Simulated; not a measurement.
**NbN: single-point calculation**

The run: single-point calculation of NbN (2 atoms in the cell). Method and program: DFT PBEsol, scalar-relativistic, plane waves, PAW, PAW set soft_1, no spin polarisation.

The structure derives from an entry of the Crystallography Open Database. Figures and captions count atoms from 1; the log counts them from 0 in places.

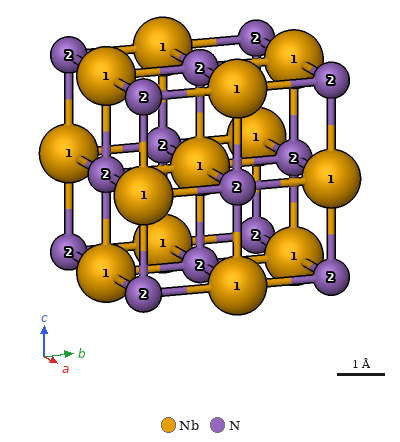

**Figure 1.** The input geometry (ball-and-stick view of the cell 4 times as large as that of the calculation, set on its symmetry axes, seen slightly off an axis; atoms are numbered from 1 in the order of the input). Near neighbours in the crystal (not all of them lie inside the picture): Nb has 6 N at 2.17 Å; N has 6 Nb at 2.17 Å.

**Input file**
```yaml
crystal:
  lattice:
    - [0.0, 2.1719912034, 2.1719912034]
    - [2.1719912034, 0.0, 2.1719912034]
    - [2.1719912034, 2.1719912034, 0.0]
  atoms:
    - { symbol: Nb, position: [0.5, 0.5, 0.5] }
    - { symbol: "N", position: [0.0, 0.0, 0.0] }
basis:
  ecutwfc: 520.0
kpoints:
  mp_grid: { grid: [18, 18, 18] }
hamiltonian:
  xc: pbesol
  pseudopotentials: { kind: paw, paw: { folder: soft_1 } }
scf:
  occupations: { method: gaussian, width: 0.15 }
output:
  forces: true
  stress: true
  eigenvalues: true
  write_density: true
  write_potential: true
  elf: true
  volumetric_format: npy
```

Hardware: 1 thread of Intel Xeon (Granite Rapids), 32 GiB of memory available, shared host.

Launch command:
```bash
dft run input.yaml --threads 1 --pin off --max-ram 2048MiB --backend cpu --events-out ev --progress --plain --runs-dir out
```

**Log**
```
Warning: [file] the record states the generating functional pbe (its physics header spells it `PBE`), which answers neither for hamiltonian.xc's functional nor for the pbesol family's — results may be inconsistent (PPs are generated against a specific XC)
Warning: [file] the record states the generating functional pbe (its physics header spells it `PBE`), which answers neither for hamiltonian.xc's functional nor for the pbesol family's — results may be inconsistent (PPs are generated against a specific XC)
Engine: dft, x86_64-unknown-linux-gnu
Pseudopotentials: kind: paw
Pseudopotential: Nb, paw, valence charge 13, recommended cutoff 420 eV (normal), [file]
Pseudopotential: N, paw, valence charge 5, recommended cutoff 420 eV (normal), [file]
Functional definition: PBEsol
  exchange = pbesol_x
  correlation = pbesol_c
Crystal: 2 atoms, lattice volume = 20.493 Å³
Basis set: ecut = 520 eV, 537 PW (Γ), exchange–correlation on 48×48×48 points (8 copies of the dense FFT grid, shifted against one another)
Bands: 13, of which v1, the nominal top of the filled ones, is band 9 counted from 1 (8 counted from 0)
Symmetry: 48 space group operations
Space group: Fm-3m (ITA 225), of the structure as read, at distance tolerance 2.7e-5 Å
k-points: 195 of 5832
Non-local potential: Nb, projectors of the file, l = 0: 3, l = 1: 2, l = 2: 2, l = 3: 1
Non-local potential: N, projectors of the file, l = 0: 2, l = 1: 2, l = 2: 1
PAW form: soft (Blöchl's): semilocal exchange-correlation on the pseudo side does not see the compensation charge
PAW frozen core: Nb, regenerated for the run's functional, and the local potential with it (the file was generated under x = pbe(κ = 0.804, μ = 0.2195149727645171), c = pbe(β = 0.06672455060314922))
PAW frozen core: N, regenerated for the run's functional, and the local potential with it (the file was generated under x = pbe(κ = 0.804, μ = 0.2195149727645171), c = pbe(β = 0.06672455060314922))
PAW one-centre angular grid: Nb, 590 points (default); XC on 64 Gauss nodes
PAW one-centre angular grid: N, 110 points (default); XC on 64 Gauss nodes
Initial density: superposition of atomic densities (chi_scale 0.1, normalization cell, long waves kept (reshape's long-wave potential 0.00 eV rms))
Initial wavefunctions: pseudopotential atomic-orbital guess
Functional: x = pbesol(κ = 0.804, μ = 0.12345679012345678), c = pbesol(β = 0.046)
SCF iter   1: F=—  HF=-4877.083137 eV  |F-HF|=—  |Δ(HF+E_count)|=         —  Δρ=1.07e-1  dr2=3.08e0  ethr=3.10e-3  ⟨swp⟩=5.0  Hψ=27920  notcnv=0  defer=16
automatic band count: the SCF goes on with 17 bands, as 13 were too few: the levels above may hold too much charge
preconditioner: auto → none  [metal: Δε(μ)=0.045 eV  Ē_g=24.826 eV  σ=0.150 eV  W_gap=0.17  n_scr=8 (ndim 8)  ℏωp=32.8 eV  f_vac=0.000  D(μ)=0.77/eV (n_scr^D=8)  sad-step TF]
SCF iter   2: F=—  HF=-4876.715741 eV  |F-HF|=—  |Δ(HF+E_count)|=   3.67e-1  Δρ=7.86e-2  dr2=1.69e0  ethr=3.10e-3  ⟨swp⟩=2.0  Hψ=5782  notcnv=0  defer=526
SCF iter   3: F=—  HF=-4876.286362 eV  |F-HF|=—  |Δ(HF+E_count)|=   4.29e-1  Δρ=1.35e-2  dr2=4.90e-2  ethr=3.10e-3  ⟨swp⟩=2.5  Hψ=4687  notcnv=0  defer=526
SCF iter   4: F=—  HF=-4876.275049 eV  |F-HF|=—  |Δ(HF+E_count)|=   1.13e-2  Δρ=9.21e-4  dr2=1.33e-4  ethr=2.72e-4  ⟨swp⟩=1.2  Hψ=4665  notcnv=0  defer=534
SCF iter   5: F=—  HF=-4876.275041 eV  |F-HF|=—  |Δ(HF+E_count)|=   8.18e-6  Δρ=1.50e-4  dr2=2.21e-6  ethr=7.37e-7  ⟨swp⟩=2.9  Hψ=4583  notcnv=0  defer=534
SCF iter   6: F=—  HF=-4876.275041 eV  |F-HF|=—  |Δ(HF+E_count)|=   7.64e-9  Δρ=3.94e-5  dr2=7.82e-8  ethr=5.56e-10  ⟨swp⟩=12.9  Hψ=23527  notcnv=0
SCF iter   7: F=-4876.275041 eV  HF=-4876.275041 eV  |F-HF|=2.35e-9  |Δ(HF+E_count)|=   5.12e-8  Δρ=3.97e-6  dr2=3.14e-9  ethr=4.34e-10  ⟨swp⟩=5.6  Hψ=13924  notcnv=0
SCF 1 converged in 7 iterations: F = -4876.275041 eV  dr2 = 3.14e-9
  greatest PAW one-centre occupation: 0.998 electrons in one spin orbital (limit 2), on the Nb atom at site 0 (counted from 0), in its partial waves of l = 0
```

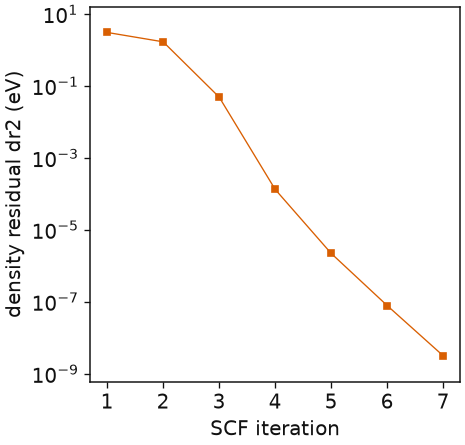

**Figure 2.** Convergence of the self-consistent field: density residual dr2 against the SCF iteration. The residual falls at every step.

```
SCF converged after 7 iterations
Free energy (F): -4876.275041 eV
Harris-Foulkes:  -4876.275041 eV  (|F-HF|=2.35e-9)
Internal energy: -4876.265129 eV  (E = F + TS)
E sigma→0 (E₀):  -4876.270085 eV
Entropy (-TS):   -0.009911 eV (-4.956 meV/atom)
Fermi energy:    21.269833 eV
--- Per-component energies (eV) ---
  E_band       = 1.434165
  E_kinetic    = 506.887108
  E_local      = -639.891746  (includes V_loc(G=0)·N_el)
  E_nonlocal   = 130.213504
  E_hartree    = 210.485666
  E_xc         = -225.902459
  E_vxc        = -278.268500  (∫ρ·V_xc dr)
  E_paw        = -3149.256363  (= ΣΔE_a)
  E_vpaw       = -138.477862  (= ΣTr[D̂ρ^β])
  E_aug_tail   = -0.000011  (compensation charges beyond the density's cutoff)
  E_ewald      = -1709.017637
  E_core_change = 0.216808  (= ΣΔE_core)
  E_smearing   = -0.009911  (= −TS)
  E_closure    = 0.000000  (closes the sum)
  Σ components = -4876.275041   (vs F -4876.275041, Δ=0.00e0)
--- Forces (eV/Å), atoms counted from 1 ---
  atom   1  Nb     0.00000000     0.00000000    -0.00000000
  atom   2  N     -0.00000000     0.00000000     0.00000000
  max |Σ_I F_I| component: 3.00e-29 eV/Å
--- Stress (GPa, compression-positive) ---
        8.753143       0.000000      -0.000000
       -0.000000       8.753143       0.000000
        0.000000       0.000000       8.753143
  P = ⅓ Tr σ = 8.7531 GPa (87.531 kbar)
--- Band table (eV; the first three rows and the last of 195) ---
  k-point 0: bands = ["-34.9872", "-10.6373", "-10.6373", "-10.6373", "3.4807", "17.8401", "17.8401", "17.8401", "19.1421", "19.1421", "19.1421", "21.0971", "21.0971", "24.7785", "30.5229", "44.5397", "44.5397"]
  k-point 1: bands = ["-34.9824", "-10.6777", "-10.6405", "-10.6405", "3.5549", "17.4310", "17.5218", "17.5218", "19.2717", "19.2717", "19.3765", "21.4439", "21.4439", "24.9652", "30.7404", "43.7374", "44.1229"]
  k-point 2: bands = ["-34.9686", "-10.7922", "-10.6496", "-10.6496", "3.7692", "16.6052", "16.8694", "16.8694", "19.5566", "19.5566", "19.7463", "22.2780", "22.2780", "25.4671", "31.3501", "42.2362", "43.0029"]
  k-point 194: bands = ["-34.7731", "-11.3887", "-11.2828", "-11.0738", "4.8460", "14.4261", "15.1166", "15.1375", "20.5782", "21.7171", "24.2768", "24.9699", "26.0724", "32.9025", "33.3079", "33.9876", "37.8227"]
```

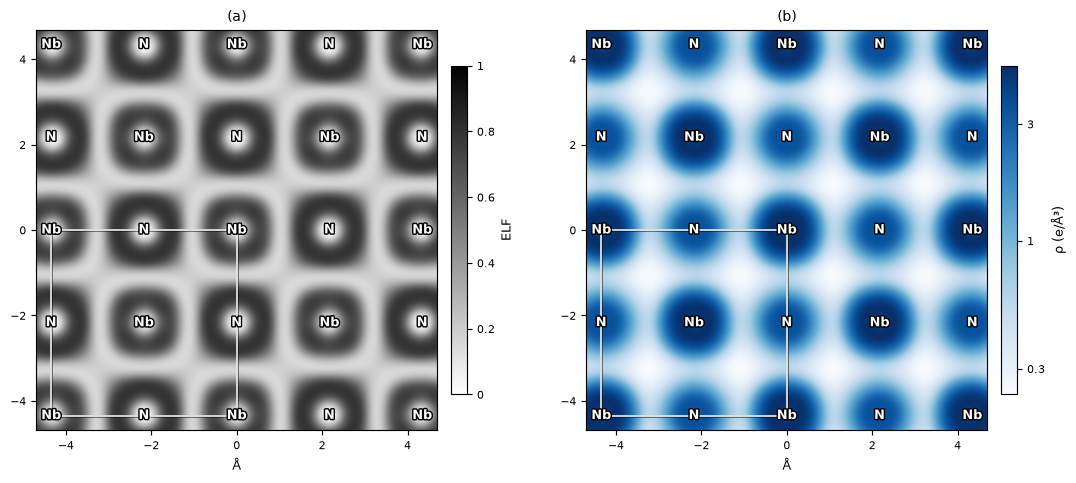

**Figure 3.** (a) ELF; (b) valence electron density on the (010) plane of the conventional cell. The section cuts through Nb and N sites. Nb–N (2.17 Å): the density is about 0.58 e/Å³ at the midpoint; the ELF peaks at about 0.80 in the valence shell of N, 0.7 Å from its nucleus, and drops to about 0.15 between the two atoms; a polar contact without a shared pair, in a metal. Away from the nuclei the density in this plane falls to 0.24 e/Å³ at its lowest. The strong features right at Nb lie inside the PAW spheres (semicore, d or f shells) and say nothing about bonding. The fields are those of the smooth PAW valence density.

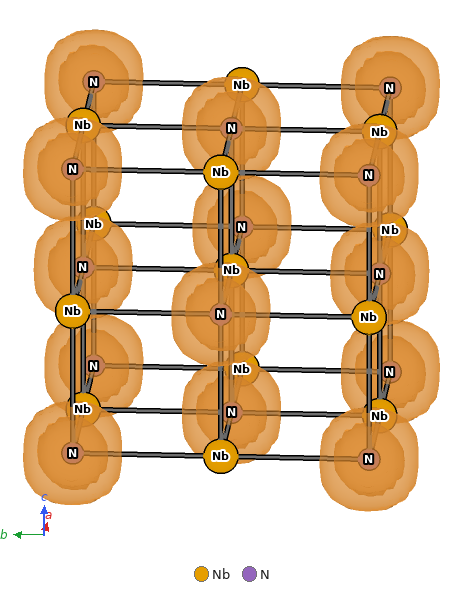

**Figure 4.** Isosurface of the electron localisation function at 0.75 (orange), seen at an oblique angle. Only the valence region is drawn (cores and ρ < 0.01 e/Å³ removed). Sticks mark near contacts. The outline is the cell set on symmetry axes. Values along the shortest contacts: Nb–N (2.17 Å): the ELF peaks at about 0.80 in the valence shell of N, 0.7 Å from its nucleus, and drops to about 0.15 between the two atoms; no shared pair; the contact is polar.

**Key numbers**

| quantity | value |
| --- | --- |
| outcome | converged |
| space group (tolerance 0.01 Å) | Fm-3m (225) |
| electrons treated | 18 |
| free energy | −4876.2750 eV |
| Fermi energy | 21.270 eV |
| gap on the k-point mesh | none (metallic) |
| pressure | 8.75 GPa |
| largest force (length of the vector) | under 0.001 eV/Å |
| wall time | 3.8 s |
| peak memory | 0.4 GiB |

**Remarks**

The program warns: the PAW datasets were made with another functional. The cell is under a pressure of 8.8 GPa at this level, so it is not at its equilibrium volume.
